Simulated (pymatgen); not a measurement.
# Co₃P₂H₁₆O₁₆ seen with X-rays and with neutrons

Co₃P₂H₁₆O₁₆ (space group C2/m, No. 12), with a = 10.124 Å, b = 13.398 Å, c = 4.702 Å and β = 104.9° (computed by DFT). The two patterns below are simulations from the same structure, for Mo Kα₁ radiation (0.7093 Å) and neutrons of 1.1545 Å (without magnetic scattering). The axis d doesn’t depend on the wavelength, so lines of the same planes stand at the same place.

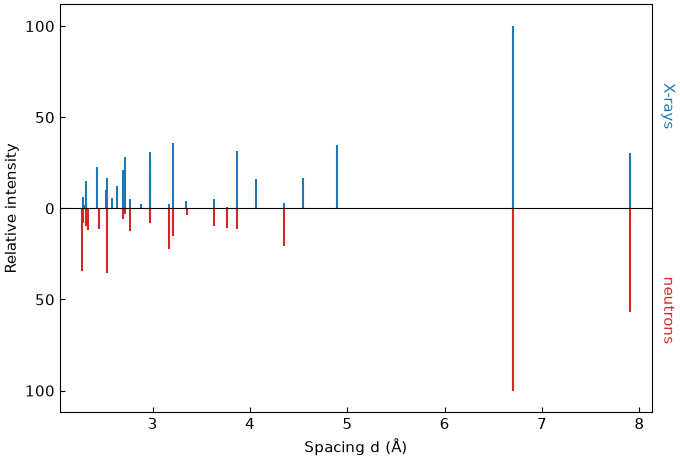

(020), at d = 6.699 Å, is the strongest line with both in the range shown. (110) goes from 30 % with X-rays to 57 % with neutrons. (221) goes from 28 % with X-rays to 3 % with neutrons. X-rays scatter from electrons, so Co with 27 of them outweighs H with 1, and the atoms' scattering falls off towards small d. Neutrons scatter from nuclei, without such a fall-off, and with scattering lengths that have nothing to do with the number of electrons: 2.5 fm for Co, 5.1 fm for P, 5.8 fm for O and −3.7 fm for H. The negative sign of H means a phase opposite to that of the other nuclei. Both patterns are scaled to their strongest line in the range shown; lines under about 2 % are missing.

Wall times of the underlying runs (pymatgen, Co3P2H16O16), all on 1 thread of Arm Neoverse N1, shared host:

| run | wall time |
| --- | --- |
| X-ray powder pattern | 2.4 s |
| neutron powder pattern | 2.5 s |
